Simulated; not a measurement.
**CH4BFN2: inputs that go wrong**

3 inputs were typed for CH4BFN2. Each is run as it stands; the log then has to tell whether the result can be used.

The runs use an electronic-structure code, Gaussian basis; the settings change from run to run.

## 1. The molecule

The geometry comes from an earlier relaxation with PBE0-D4 in a triple-zeta def2 set; it is a stationary point, not always the lowest conformer.

9 atoms, charge 0, spin multiplicity 1.

Atoms are counted from 1 here; the program's logs count them from 0.

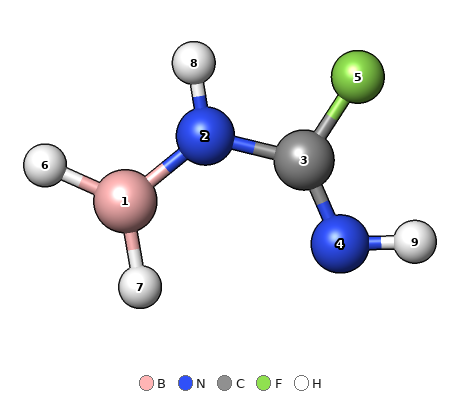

The structure; boron pink, nitrogen blue, carbon grey, fluorine green, hydrogen white; atoms are numbered from 1 in the order of the file.

## 2. Try 1

Input file in.yaml:

```yaml
crystal:
  periodic: [false, false, false]
  atoms:
    - {symbol: B, position_ang: [-1.298183, 1.364134, -2.834258]}
    - {symbol: N, position_ang: [0.881214, -0.124956, -1.216144]}
    - {symbol: C, position_ang: [0.800814, -0.840267, 1.731971]}
    - {symbol: N, position_ang: [-1.210706, -0.285778, 3.505474]}
    - {symbol: F, position_ang: [3.298383, -2.278206, 2.454521]}
    - {symbol: H, position_ang: [-0.800646, 1.770857, -5.379891]}
    - {symbol: H, position_ang: [-3.489115, 2.136632, -1.639719]}
    - {symbol: H, position_ang: [2.749728, -0.794930, -2.207357]}
    - {symbol: H, position_ang: [-0.736570, -1.049565, 5.547564]}
basis:
  gaussian: {orbitals: def2-TZVPD, final_grid: {core_spheres: 20, valence_spheres: 16, degree: 47}, point_charges: [{charge: -1.00, position_ang: [5.632, -0.786, -0.485]}]}
magnetization: {spin_polarized: true, initial_magnetization: 2}
hamiltonian: {xc: {name: RPBE}}
accuracy: high
output: {forces: true}
```

Command:

```
> dft run in.yaml --threads 2 --pin off --events-out ev --progress --plain --max-ram 4352MiB
```

Output:

```text
Functional definition: RPBE
  name "RPBE"
  cite "Hammer, Hansen & Nørskov, Phys. Rev. B 59, 7413 (1999) doi:10.1103/PhysRevB.59.7413"
  cite "Perdew, Burke & Ernzerhof, Phys. Rev. Lett. 77, 3865 (1996) doi:10.1103/PhysRevLett.77.3865"
  parameter kappa = 0.804
  parameter beta = 0.06672455060314922
  exchange = rpbe_x(kappa = kappa, mu = beta*pi^2/3)
  correlation = pbe_c(beta = beta)
3675 factors; integrals over basis functions are off by at most 1.3e-7 eV
mean field evaluation 1: about -7388.5168 eV, gradient 8.9e1 eV
mean field evaluation 2: about -6609.8365 eV, gradient 2.1e2 eV
mean field evaluation 4: about -6733.5940 eV, gradient 1.7e2 eV
mean field evaluation 8: about -7441.5094 eV, gradient 4.0e0 eV
mean field evaluation 16: about -7445.1369 eV, gradient 4.9e-1 eV
mean field evaluation 32: about -7445.1699 eV, gradient 3.0e-8 eV
mean field evaluation 64: about -7445.0571 eV, gradient 3.5e-3 eV
mean field evaluation 96: about -7442.0178 eV, gradient 9.4e0 eV
mean field evaluation 128: about -7438.9423 eV, gradient 2.3e1 eV
mean field evaluation 160: about -7445.1615 eV, gradient 3.1e-1 eV
mean field evaluation 192: about -7444.0601 eV, gradient 5.9e0 eV
mean field evaluation 224: about -7444.8568 eV, gradient 1.1e0 eV
mean field evaluation 256: about -7445.1573 eV, gradient 2.6e-1 eV
Error: SIGTERM received: run cancelled behind 270 evaluations of the mean field
```

It took 92 s on 2 threads of Arm Neoverse V1, shared host.

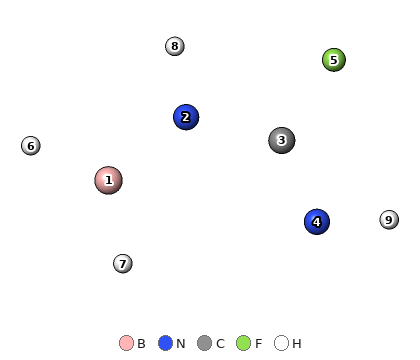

The geometry of this input.

Diagnosis: Time ran out. The geometry is stretched to more than twice its size. The shortest distance is 2.22 Å (N2–H8), against 1.01 Å in the relaxed molecule. It also asks for charge 0 and multiplicity 3, another species or state than the molecule above. To mend it, use the relaxed coordinates, and remove the point charge, and set charge and spin to those of the species named.

## 3. Try 2

Input file in.yaml:

```yaml
crystal:
  periodic: [false, false, false]
  atoms:
    - {symbol: B, position_ang: [-0.619587, 0.651064, -1.352714]}
    - {symbol: N, position_ang: [0.420579, -0.059638, -0.580432]}
    - {symbol: C, position_ang: [0.382206, -0.401037, 0.826623]}
    - {symbol: N, position_ang: [-0.577837, -0.136394, 1.673067]}
    - {symbol: F, position_ang: [1.574228, -1.087325, 1.171476]}
    - {symbol: H, position_ang: [-0.382126, 0.845182, -2.567675]}
    - {symbol: H, position_ang: [-1.665260, 1.019756, -0.782593]}
    - {symbol: H, position_ang: [1.312370, -0.379398, -1.053511]}
    - {symbol: H, position_ang: [-0.351545, -0.500929, 2.647701]}
basis:
  gaussian: {orbitals: 6-31G}
hamiltonian: {xc: {name: TPSS}, dispersion: d4}
output: {forces: true}
```

Same command.

Output:

```text
Error: YAML parse error: error: line 15 column 19: hamiltonian.xc: no functional is named "TPSS"; the names, which are not case-sensitive, are SVWN5, SPW92, PBE, PBE0, PBEsol, revPBE, revPBE0, RPBE, rPW86-PBE, HSE06, wPBEh, LC-wPBE, HISS, HF, BLYP, B3LYP, B3LYP5, BHLYP, CAM-B3LYP, r2SCAN, r2SCANh, r2SCAN0, r2SCAN50, B97, wB97, wB97X, wB97X-V, B97M-V, wB97M-V, B2PLYP, B2GP-PLYP, PBE0-DH, PBE-QIDH
  --> <input>:15:19
   |
13 | basis:
14 |   gaussian: {orbitals: 6-31G}
15 | hamiltonian: {xc: {name: TPSS}, dispersion: d4}
   |                   ^ hamiltonian.xc: no functional is named "TPSS"; the names, which are not case-sensitive, are SVWN5, SPW92, PBE, PBE0, PBEsol, revPBE, revPBE0, RPBE, rPW86-PBE, HSE06, wPBEh, LC-wPBE, HISS, HF, BLYP, B3LYP, B3LYP5, BHLYP, CAM-B3LYP, r2SCAN, r2SCANh, r2SCAN0, r2SCAN50, B97, wB97, wB97X, wB97X-V, B97M-V, wB97M-V, B2PLYP, B2GP-PLYP, PBE0-DH, PBE-QIDH
16 | output: {forces: true}
   |
```

Wall time 0.05 s (2 threads of Arm Neoverse V1, shared host).

**Diagnosis.** Refused before any calculation. The method's name isn't one that the program takes here. Its coordinates are also moved off the relaxed structure. Fix: name a functional that the program knows.

## 4. Try 3

Input file in.yaml:

```yaml
crystal:
  periodic: [true, true, true]
  atoms:
    - {symbol: B, position_ang: [-0.601846, 0.651043, -1.317361]}
    - {symbol: N, position_ang: [0.449627, -0.046593, -0.558954]}
    - {symbol: C, position_ang: [0.351395, -0.359091, 0.800283]}
    - {symbol: N, position_ang: [-0.524485, -0.109566, 1.593568]}
    - {symbol: F, position_ang: [1.521508, -1.032158, 1.134992]}
    - {symbol: H, position_ang: [-0.338860, 0.750125, -2.411263]}
    - {symbol: H, position_ang: [-1.607156, 1.014452, -0.697944]}
    - {symbol: H, position_ang: [1.230514, -0.329451, -1.046225]}
    - {symbol: H, position_ang: [-0.355439, -0.466074, 2.522353]}
basis:
  gaussian: {orbitals: "6-31G*", nuclear_model: gaussian}
total_charge: 1
magnetization: {spin_polarized: true, initial_magnetization: 1}
hamiltonian: {xc: {name: PBE-QIDH}}
```

Same command.

Output:

```text
Error: YAML parse error: error: line 2 column 3: crystal: missing field `lattice` (a structure is typed as `lattice` and `atoms`, a molecule's as `atoms` in Å alone, or read from a run's directory, `checkpoint`)
 --> <input>:2:3
  |
1 | crystal:
2 |   periodic: [true, true, true]
  |   ^ crystal: missing field `lattice` (a structure is typed as `lattice` and `atoms`, a molecule's as `atoms` in Å alone, or read from a run's directory, `checkpoint`)
3 |   atoms:
4 |     - {symbol: B, position_ang: [-0.601846, 0.651043, -1.317361]}
  |
```

Run time: 0.05 s. Hardware: 2 threads of Arm Neoverse V1, shared host.

**Diagnosis.** The program refused the input. The molecule is marked periodic without a cell. It also asks for charge 1 and multiplicity 2, another species or state than the molecule above. Its coordinates are also moved off the relaxed structure. Cure: set periodic to false, or give a lattice, and set charge and spin to those of the species named.

## 5. Summary

| try | level | ended | cause | time |
| --- | --- | --- | --- | --- |
| 1 | RPBE/def2-TZVPD | timeout | the geometry is stretched to more than twice its size | 92 s |
| 2 | TPSS/6-31G | refused | the method's name isn't one that the program takes here | 0.05 s |
| 3 | PBE-QIDH/6-31G* | refused | the molecule is marked periodic without a cell | 0.05 s |

1 timeout, 2 refused. A refusal costs next to no computing time.
